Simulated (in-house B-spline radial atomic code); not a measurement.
# Bi²⁸⁺: binding energies from hole states

Aim: the cost of two holes at once in Bi²⁸⁺, against the sum of the two single holes.

Method: Dirac-Hartree-Fock, average of configuration, Fermi nucleus, basis-set limit. Code: in-house B-spline radial atomic code version 1.

### Step 1. What is computed

```
element       : bismuth (Z = 83)
charge        : +28
electrons     : 55
configuration : [Kr] 4d10 4f9
Hamiltonian   : Dirac-Coulomb
nucleus       : Fermi, rms radius 5.521 fm
```

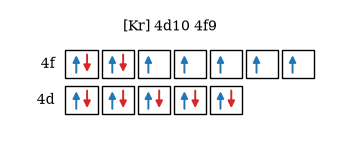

Outer shells as boxes.

The boxes draw the filling by Hund's rule, which heavy ions in jj coupling don't follow; these runs average over all states of the configuration.

Settings of the run:

```ini
Z = 83
electrons = 55.0
configuration = [Kr] 4d10 4f9
hamiltonian = dirac
method = hf
spin_polarised = False
nucleus = fermi
rms_radius = 5.5211
mass_number = 209
atomic_mass = 208.980398599
speed_of_light = 137.035999084
```

This reference run was done before. Its total energy is -21198.719710 hartree, and its levels are (the highest eight at most):

| orbital | occupation | energy (eV) | <r> (bohr) |
| --- | --- | --- | --- |
| 3d5/2 | 6 | -3503.29 | 0.1589 |
| 4s1/2 | 2 | -1794.50 | 0.3684 |
| 4p1/2 | 2 | -1660.45 | 0.3678 |
| 4p3/2 | 4 | -1519.45 | 0.3966 |
| 4d3/2 | 4 | -1300.35 | 0.3938 |
| 4d5/2 | 6 | -1272.80 | 0.4027 |
| 4f5/2 | 3.85714 | -1000.09 | 0.3870 |
| 4f7/2 | 5.14286 | -993.31 | 0.3911 |

Single holes known from earlier runs (ΔSCF): 1s 91956.9 eV, 3s 4920.19 eV, 3p1/2 4615.57 eV, 4p3/2 1516.48 eV, 4d3/2 1297.19 eV, 4d5/2 1269.87 eV.

### Step 2. The 4d5/2 and 4d3/2 holes

In configurations, a minus sign after the shell means j = l − 1/2 and a plus sign j = l + 1/2; the count of electrons follows.

Settings: those of step 1 with these lines changed.

```diff
@@ -1,4 +1,4 @@
 Z = 83
-electrons = 55.0
-configuration = [Kr] 4d10 4f9
+electrons = 53.0
+configuration = 1s2 2s2 2p6 3s2 3p6 3d10 4s2 4p6 4d-3 4d+5 4f9
 hamiltonian = dirac
```

The program writes no log. Results of the run, from its result record (rounded, main fields):

```text
{
  "status": "converged",
  "iterations": 9,
  "energy [hartree]": {"total": -21102.3878218, "kinetic": 24704.022262, "nuclear": -51484.3464532, "coulomb": 6020.98176778, "exact_exchange": -343.045398313},
  "breit [hartree]": {"gaunt": 28.62381, "retardation": -3.022181, "frequency_dependence": -0.5984792},
  "qed [hartree]": {"self_energy": 22.00249, "uehling": -4.745071, "wichmann_kroll": 0.2220285},
  "recoil [hartree]": 0.03337924,
  "total_with_corrections [hartree]": -21059.8718495,
  "orbitals [hartree, bohr; first row names the columns]": [
    ["name", "occ", "eps", "<r>"],
    ["1s1/2", 2.0, -3387.4699, 0.015794],
    ["2s1/2", 2.0, -645.13417, 0.065732],
    ["2p1/2", 2.0, -620.28825, 0.053938],
    ["2p3/2", 4.0, -534.87817, 0.062934],
    ["3s1/2", 2.0, -186.1803, 0.17024],
    ["3p1/2", 2.0, -175.05615, 0.16096],
    ["3p3/2", 4.0, -155.56393, 0.17702],
    ["3d3/2", 4.0, -137.60102, 0.154],
    ["3d5/2", 6.0, -133.52187, 0.15886],
    ["4s1/2", 2.0, -69.942844, 0.36573],
    ["4p1/2", 2.0, -64.926979, 0.36474],
    ["4p3/2", 4.0, -59.694825, 0.39274],
    ["4d3/2", 3.0, -51.783792, 0.38817],
    ["4d5/2", 5.0, -50.747887, 0.39674],
    ["4f5/2", 3.8571, -40.713341, 0.37821],
    ["4f7/2", 5.1429, -40.491741, 0.38202]
  ],
  "sum_r [bohr^k]": {"-1": 620.3579, "1": 13.06594, "2": 4.815932},
  "energy_minus_base [hartree]": 96.3318882,
  "energy_minus_base_with_corrections [hartree]": 96.2610494
}
```

Wall time 0.66 s (1 thread, shared host).

energy_minus_base is the energy less that of the reference run.

### Step 3. The 3p1/2 and 4p3/2 holes

Settings: those of step 2 with these lines changed.

```diff
@@ -2,3 +2,3 @@
 electrons = 53.0
-configuration = 1s2 2s2 2p6 3s2 3p6 3d10 4s2 4p6 4d-3 4d+5 4f9
+configuration = 1s2 2s2 2p6 3s2 3p-1 3p+4 3d10 4s2 4p-2 4p+3 4d10 4f9
 hamiltonian = dirac
```

Result record:

```text
{
  "status": "converged",
  "iterations": 9,
  "energy [hartree]": {"total": -20970.9880145, "kinetic": 24514.5682338, "nuclear": -51096.2437546, "coulomb": 5946.53891723, "exact_exchange": -335.851410974},
  "breit [hartree]": {"gaunt": 28.09233, "retardation": -2.964455, "frequency_dependence": -0.5986657},
  "qed [hartree]": {"self_energy": 21.96696, "uehling": -4.738852, "wichmann_kroll": 0.2216549},
  "recoil [hartree]": 0.03344056,
  "total_with_corrections [hartree]": -20928.975596,
  "orbitals [hartree, bohr; first row names the columns]": [
    ["name", "occ", "eps", "<r>"],
    ["1s1/2", 2.0, -3391.6322, 0.015791],
    ["2s1/2", 2.0, -647.89937, 0.065683],
    ["2p1/2", 2.0, -623.01143, 0.053951],
    ["2p3/2", 4.0, -537.71478, 0.062883],
    ["3s1/2", 2.0, -187.38274, 0.16984],
    ["3p1/2", 1.0, -176.96069, 0.16101],
    ["3p3/2", 4.0, -156.99255, 0.17659],
    ["3d3/2", 4.0, -139.0612, 0.15304],
    ["3d5/2", 6.0, -135.27652, 0.15788],
    ["4s1/2", 2.0, -70.300078, 0.36395],
    ["4p1/2", 2.0, -65.454677, 0.36244],
    ["4p3/2", 3.0, -60.221297, 0.39021],
    ["4d3/2", 4.0, -52.188307, 0.38548],
    ["4d5/2", 6.0, -51.050252, 0.39403],
    ["4f5/2", 3.8571, -41.207881, 0.37395],
    ["4f7/2", 5.1429, -40.946537, 0.37726]
  ],
  "sum_r [bohr^k]": {"-1": 615.6819, "1": 13.20098, "2": 4.886898},
  "energy_minus_base [hartree]": 227.731695,
  "energy_minus_base_with_corrections [hartree]": 227.157303
}
```

It took 0.66 s on 1 thread, shared host.

### Step 4. The 3s and 4d5/2 holes

Settings: those of step 3 with these lines changed.

```diff
@@ -2,3 +2,3 @@
 electrons = 53.0
-configuration = 1s2 2s2 2p6 3s2 3p-1 3p+4 3d10 4s2 4p-2 4p+3 4d10 4f9
+configuration = 1s2 2s2 2p6 3s1 3p6 3d10 4s2 4p6 4d-4 4d+5 4f9
 hamiltonian = dirac
```

Result record:

```text
{
  "status": "converged",
  "iterations": 9,
  "energy [hartree]": {"total": -20968.8810701, "kinetic": 24510.6634742, "nuclear": -51097.5327263, "coulomb": 5954.0839633, "exact_exchange": -336.095781406},
  "breit [hartree]": {"gaunt": 28.36363, "retardation": -2.999921, "frequency_dependence": -0.6036369},
  "qed [hartree]": {"self_energy": 21.6964, "uehling": -4.680634, "wichmann_kroll": 0.219137},
  "recoil [hartree]": 0.03290577,
  "total_with_corrections [hartree]": -20926.8531836,
  "orbitals [hartree, bohr; first row names the columns]": [
    ["name", "occ", "eps", "<r>"],
    ["1s1/2", 2.0, -3390.7044, 0.015793],
    ["2s1/2", 2.0, -647.342, 0.065751],
    ["2p1/2", 2.0, -622.86777, 0.053912],
    ["2p3/2", 4.0, -537.29392, 0.062896],
    ["3s1/2", 1.0, -187.85354, 0.1703],
    ["3p1/2", 2.0, -176.26764, 0.1605],
    ["3p3/2", 4.0, -156.61435, 0.17651],
    ["3d3/2", 4.0, -139.23379, 0.15312],
    ["3d5/2", 6.0, -135.04445, 0.15816],
    ["4s1/2", 2.0, -70.348473, 0.36387],
    ["4p1/2", 2.0, -65.558642, 0.36272],
    ["4p3/2", 4.0, -60.079061, 0.39066],
    ["4d3/2", 4.0, -52.204373, 0.38553],
    ["4d5/2", 5.0, -51.125286, 0.39392],
    ["4f5/2", 3.8571, -41.230244, 0.37374],
    ["4f7/2", 5.1429, -40.879099, 0.37754]
  ],
  "sum_r [bohr^k]": {"-1": 615.6966, "1": 13.19208, "2": 4.881376},
  "energy_minus_base [hartree]": 229.83864,
  "energy_minus_base_with_corrections [hartree]": 229.279715
}
```

Run time: 0.66 s. Hardware: 1 thread, shared host.

### Step 5. The 1s and 1s holes

Settings: those of step 4 with these lines changed.

```diff
@@ -2,3 +2,3 @@
 electrons = 53.0
-configuration = 1s2 2s2 2p6 3s1 3p6 3d10 4s2 4p6 4d-4 4d+5 4f9
+configuration = 2s2 2p6 3s2 3p6 3d10 4s2 4p6 4d10 4f9
 hamiltonian = dirac
```

Result record:

```text
{
  "status": "converged",
  "iterations": 9,
  "energy [hartree]": {"total": -14385.0501707, "kinetic": 16231.3802093, "nuclear": -35869.0528566, "coulomb": 5538.10201661, "exact_exchange": -285.479540103},
  "breit [hartree]": {"gaunt": 9.501735, "retardation": -0.9314831, "frequency_dependence": -0.038516},
  "qed [hartree]": {"self_energy": 5.102475, "uehling": -0.8931722, "wichmann_kroll": 0.04179829},
  "recoil [hartree]": 0.02657228,
  "total_with_corrections [hartree]": -14372.2407615,
  "orbitals [hartree, bohr; first row names the columns]": [
    ["name", "occ", "eps", "<r>"],
    ["2s1/2", 2.0, -670.48234, 0.064558],
    ["2p1/2", 2.0, -653.77057, 0.052427],
    ["2p3/2", 4.0, -560.88856, 0.061473],
    ["3s1/2", 2.0, -193.3413, 0.1666],
    ["3p1/2", 2.0, -183.73101, 0.15627],
    ["3p3/2", 4.0, -162.43952, 0.1724],
    ["3d3/2", 4.0, -144.26654, 0.14919],
    ["3d5/2", 6.0, -139.68205, 0.15416],
    ["4s1/2", 2.0, -71.867141, 0.35795],
    ["4p1/2", 2.0, -67.244838, 0.3547],
    ["4p3/2", 4.0, -61.484785, 0.38311],
    ["4d3/2", 4.0, -53.18808, 0.3781],
    ["4d5/2", 6.0, -52.027859, 0.38703],
    ["4f5/2", 3.8571, -41.526365, 0.3689],
    ["4f7/2", 5.1429, -41.232092, 0.37294]
  ],
  "sum_r [bohr^k]": {"-1": 432.1695, "1": 13.47005, "2": 4.916323},
  "energy_minus_base [hartree]": 6813.66954,
  "energy_minus_base_with_corrections [hartree]": 6783.89214
}
```

It took 0.6 s on 1 thread, shared host.

### Step 6. What the holes cost

| two holes | ΔSCF (eV) | less the two single holes (eV) |
| --- | --- | --- |
| 4d5/2 and 4d3/2 | 2621.32 | 54.27 |
| 3p1/2 and 4p3/2 | 6196.90 | 64.84 |
| 3s and 4d5/2 | 6254.23 | 64.18 |
| 1s and 1s | 185409.4 | 1495.50 |

Two holes cost more than the sum of each, because the second electron leaves a more charged ion. The excess runs from 54.3 eV (4d5/2 and 4d3/2) to 1495.5 eV (1s and 1s); it tends to be largest where both holes are compact. Values are for the free ion, measured from the vacuum level.
